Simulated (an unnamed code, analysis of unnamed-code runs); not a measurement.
# A hop of H in Li3As (P6_3/mmc), charge +1, part 2 of 4

Wanted: path and barrier of a jump of H in Li3As (P6_3/mmc) at charge +1. The case: H_i hop between interstitial places, in a cell of 32 host atoms with 1 H put in.

unnamed code; plane-wave PAW DFT, PBEsol; nudged elastic band between two relaxed defect structures at fixed charge in a uniform background.

So far: Set-up; Relaxation of the start point, charge +1.

### 2. Relaxation of the start point, charge +1 (continued)

Level of this step: plane-wave PAW DFT, PBEsol; relaxation of all atoms of a defect supercell at fixed charge in a uniform background (unnamed code).

Relaxation path:

```csv
step,energy less that of the first step (eV),largest force component (eV/Å)
1,0.0000,0.5777
2,-0.2400,0.3815
3,-0.3523,0.1988
4,-0.4719,0.3118
5,-0.6401,0.7367
6,-0.8913,0.7429
7,-1.0476,0.9298
8,-1.2167,0.2380
9,-1.2834,0.0977
10,-1.2506,0.5468
11,-1.3000,0.0294
12,-1.3036,0.0367
13,-1.2992,0.0436
14,-1.3048,0.0090
15,-1.3052,0.0081
16,-1.3056,0.0072
17,-1.3058,0.0061
```

Relaxation steps 10, 13 were tried and not accepted.

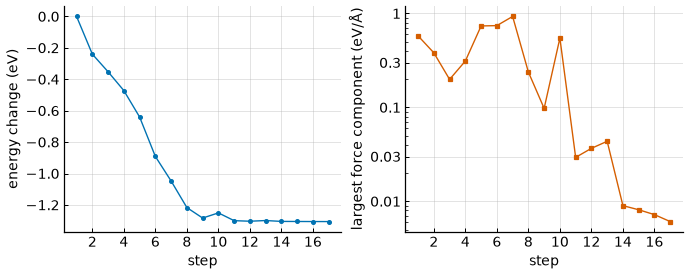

Energy and largest force along the relaxation.

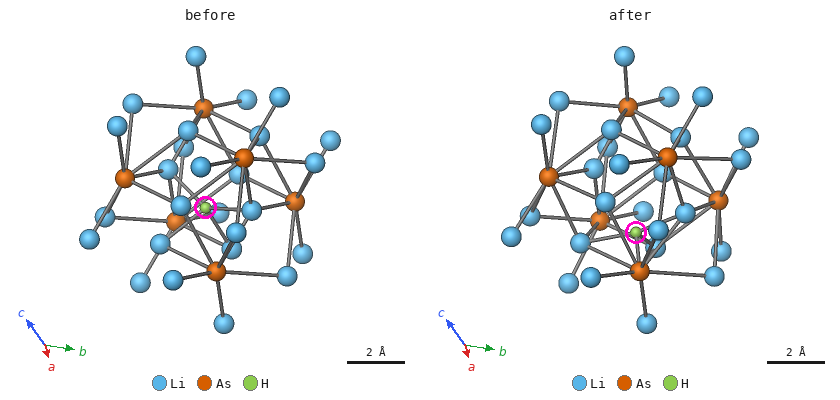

Before and after: the atoms that start within 5 Å of the centre. H33, which moves most, is ringed if it is among them.

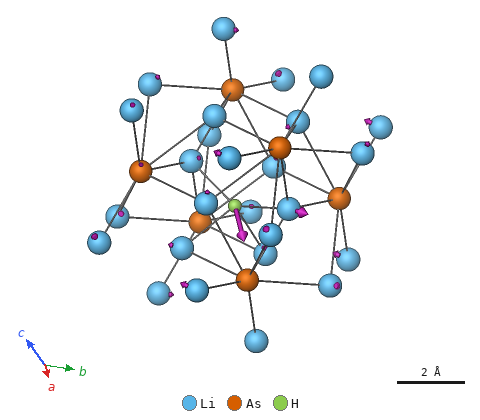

Displacements in the relaxation from the typed sites near the centre, exaggerated, the mean shift taken out; the longest in the cell stands for 1.17 Å.

The atoms that moved most (Å, from the sites as typed, ahead of the random displacement, the mean shift of all atoms taken out):

```csv
atom,dx,dy,dz,length
H33,-0.737,-0.163,0.890,1.167
Li4,0.022,0.071,0.427,0.433
Li17,-0.264,-0.118,0.043,0.292
Li3,-0.071,0.084,-0.213,0.240
Li2,-0.042,0.042,-0.219,0.227
Li18,0.146,-0.121,-0.005,0.190
Li20,-0.071,0.171,-0.004,0.185
Li6,0.083,-0.024,-0.161,0.183
```

The relaxed structure:

```xyz
33
Lattice="-6.4935 3.7491 7.7292 6.4935 -3.7491 7.7292 2.1645 3.7491 -7.7292" Properties=species:S:1:pos:R:3 pbc="T T T"
Li   -0.0201    0.0027    1.8957
Li    4.2880    0.0371    1.7139
Li   -2.2350    3.8283    1.7198
Li    0.0221    0.0659   10.0891
Li    0.0866   -0.0300    5.8071
Li    4.4121   -0.0289    5.6363
Li   -2.0863    3.7217    5.7393
Li    0.0944   -0.0386   13.6456
Li    2.1543   -1.2495    4.5207
Li    6.6136   -1.3239    4.4682
Li    0.1290    2.5129    4.5311
Li    2.1388   -1.1699   12.2460
Li    2.2312    1.2334    0.5816
Li    4.3214   -2.5271    8.3330
Li   -2.0689    1.3124    8.3319
Li    2.0460    1.2354    8.3361
Li   -2.4276    1.1272    3.2542
Li    2.3113    1.1236    3.2060
Li   -4.1892    5.0290    3.1790
Li   -2.2347    1.4158   10.9363
Li   -0.0432    2.5113   -0.7864
Li    2.2377   -1.2432    7.0384
Li   -4.2766    2.4301    7.0543
Li    0.0096    2.5110    7.0366
As   -0.0052    2.5027    1.9154
As    2.1764   -1.2380    9.6173
As   -4.3077    2.5203    9.6223
As   -0.0092    2.5223    9.6451
As    2.2039    1.2430   -1.9621
As    4.3864   -2.5166    5.7596
As   -2.1060    1.2430    5.7521
As    2.2164    1.2392    5.7639
H     1.0866    2.9909    0.8900
```

Neighbours of H33 at the end:

```csv
atom,distance (Å)
As25,1.575
Li4,2.012
Li21,2.078
Li13,2.120
Li15,2.313
Li5,3.130
Li18,3.217
Li1,3.341
Li20,3.381
```

Among the atoms that came to bonding distance: As25–H33 1.58 Å (from 2.74).

This step gave:

| Property | Result |
| --- | --- |
| free energy | -43419.9449 eV |
| largest move from the ideal geometry of this structure, a common shift of the far atoms taken out | 1.207 Å |

The relaxation gained 1.306 eV and ended with a largest force component of 0.0061 eV/Å.

### 3. Relaxation of the end point, charge +1

The end point is relaxed in the same cell and settings, so that the two energies compare.

qp1.end/input.yaml reads:

```yaml
crystal:
  lattice:
    - [-6.49354879, 3.7490522, 7.72919094]
    - [6.49354879, -3.7490522, 7.72919094]
    - [2.1645163, 3.74905214, -7.72919094]
  atoms:
    - { symbol: Li, position: [0.125, 0.125, 0.0] }
    - { symbol: Li, position: [0.125, 0.625, 0.5] }
[... 1 atom line left out ...]
    - { symbol: Li, position: [0.625, 0.625, 0.0] }
    - { symbol: Li, position: [0.375, 0.375, 0.0] }
[... 7 atom lines left out ...]
    - { symbol: Li, position: [0.20898404, 0.3756507, 0.5] }
[... 1 atom line left out ...]
    - { symbol: Li, position: [0.70898404, 0.3756507, 0.0] }
    - { symbol: Li, position: [0.70898404, 0.8756507, 0.5] }
[... 4 atom lines left out ...]
    - { symbol: Li, position: [0.29101596, 0.1243493, 0.5] }
    - { symbol: Li, position: [0.29101596, 0.6243493, 0.0] }
[... 1 atom line left out ...]
    - { symbol: Li, position: [0.79101596, 0.6243493, 0.5] }
    - { symbol: As, position: [0.45833333, 0.29166667, 0.5] }
    - { symbol: As, position: [0.45833333, 0.79166667, 0.0] }
[... 1 atom line left out ...]
    - { symbol: As, position: [0.95833333, 0.79166667, 0.5] }
[... 4 atom lines left out ...]
    - { symbol: H, position: [0.5788, 0.5788, 1.1575] }
total_charge: 1
basis:
  ecutwfc: 420
  xc_grid: 2
hamiltonian:
  xc: pbesol
kpoints:
  mp_grid: { grid: [1, 1, 1], shift: [0.25, 0.25, 0.25] }
scf:
  occupations: { method: fixed }
  max_iter: 100
output:
  forces: true
relax:
  f_tol: 0.015
  max_steps: 70
  random_displacement: { amplitude: 0.03, seed: 6156 }
```

Started as:

```sh
$ dft run input.yaml --threads 4 --pin off --max-ram 7536MiB --backend cpu --events-out ev --progress --plain --runs-dir out
```

Numbers of over 12 decimals in the logs are rounded to 6 here.

What it wrote:

```text
[...]
Crystal: 33 atoms, lattice volume = 501.772 Å³
Basis set: ecut = 420 eV, 9799 PW (Γ), exchange–correlation on 144×144×120 points (8 copies of the dense FFT grid, shifted against one another)
Bands: 129, of which v1, the nominal top of the filled ones, is band 96 counted from 1 (95 counted from 0)
Symmetry: 1 space group operations
k-points: 1
[...]
SCF iter   1: F=—  HF=-43419.323466 eV  |F-HF|=—  |Δ(HF+E_count)|=         —  Δρ=1.49e-2  dr2=2.14e0  ethr=1.77e-3  ⟨swp⟩=5.0  Hψ=365  notcnv=0  defer=31
[...]
SCF iter   8: F=-43418.654275 eV  HF=-43418.654275 eV  |F-HF|=8.08e-8  |Δ(HF+E_count)|=   2.30e-6  Δρ=7.58e-6  dr2=4.48e-7  ethr=2.93e-9  ⟨swp⟩=4.0  Hψ=302  notcnv=0
SCF 1 converged in 8 iterations: F = -43418.654275 eV  dr2 = 4.48e-7
[...]
- { symbol: Li, position: [0.643968, 0.642588, -0.017368] }
    - { symbol: Li, position: [0.366212, 0.378528, -0.005664] }
    - { symbol: Li, position: [0.364587, 0.875980, 0.494770] }
    - { symbol: Li, position: [0.855871, 0.367617, 0.494356] }
    - { symbol: Li, position: [0.871878, 0.885515, -0.004979] }
[...]
- { symbol: Li, position: [0.284895, 0.121065, 0.494535] }
    - { symbol: Li, position: [0.278161, 0.619133, -0.012805] }
    - { symbol: Li, position: [0.788397, 0.130684, 0.006750] }
    - { symbol: Li, position: [0.786311, 0.614528, 0.502196] }
    - { symbol: As, position: [0.456006, 0.287310, 0.495370] }
    - { symbol: As, position: [0.452279, 0.786547, -0.005464] }
    - { symbol: As, position: [0.951143, 0.285924, -0.007967] }
    - { symbol: As, position: [0.956832, 0.790239, 0.498572] }
    - { symbol: As, position: [0.033543, 0.206745, 0.494433] }
    - { symbol: As, position: [0.033175, 0.707428, -0.005031] }
    - { symbol: As, position: [0.531333, 0.205254, -0.007234] }
    - { symbol: As, position: [0.534794, 0.706554, 0.495232] }
    - { symbol: H, position: [0.732241, 0.654857, 1.272973] }
[key lines of the parts left out:]
SCF converged after 6 iterations
Free energy (F): -43419.944174 eV
Fermi energy:    3.858628 eV
```

Run time: 36 s. Hardware: 4 threads of Arm Neoverse V1, shared host; peak memory 0.72 GiB.

The steps of the relaxation:

```csv
step,energy less that of the first step (eV),largest force component (eV/Å)
1,0.0000,0.5651
2,-0.2447,0.4035
3,-0.3611,0.2799
4,-0.5111,0.5697
5,-0.7478,0.9251
6,-0.9754,0.5718
7,-1.1602,0.3922
8,-1.2607,0.1204
9,-1.2606,0.2381
10,-1.2607,0.1197
11,-1.2602,0.2410
12,-1.2821,0.0422
13,-1.2881,0.0309
14,-1.2899,0.0133
```

Relaxation steps 9, 11 were tried and not accepted.

The atoms that moved most (Å, from the sites as typed, ahead of the random displacement, the mean shift of all atoms taken out):

```csv
atom,dx,dy,dz,length
H33,-0.253,0.728,0.881,1.170
Li4,-0.047,-0.055,0.416,0.423
Li17,-0.022,0.274,0.039,0.278
Li2,-0.105,0.021,-0.187,0.216
Li3,-0.058,0.016,-0.186,0.196
Li7,0.064,-0.060,-0.162,0.184
Li20,-0.173,-0.024,-0.002,0.175
Li19,0.166,-0.051,-0.002,0.174
```

Neighbours of H33 at the end:

```csv
atom,distance (Å)
As28,1.575
Li4,2.014
Li24,2.064
Li16,2.151
Li15,2.307
Li5,3.132
Li19,3.234
Li1,3.344
Li20,3.362
```

Among the atoms that came to bonding distance: As28–H33 1.57 Å (from 2.74).

Read from the output:

```yaml
free_energy: -43419.9442 eV
largest_move_from_the_ideal_geometry_of_this_structure_a_common_shift_of_the_far_atoms_taken_out: 1.209 Å
```

The relaxation gained 1.290 eV and ended with a largest force component of 0.013 eV/Å. The end lies within 1 meV of the start.

(Continued in part 3 of 4.)

[Logs are printed without paths, hosts, clocks, repeated set-up lines and the standing remarks that a program may print on its own settings, such as how far it seeks lower states.]

[Hosts, paths, dates, database ids (printed as entryN), source tags and the programs' standing remarks are cut or masked in the printed files.]
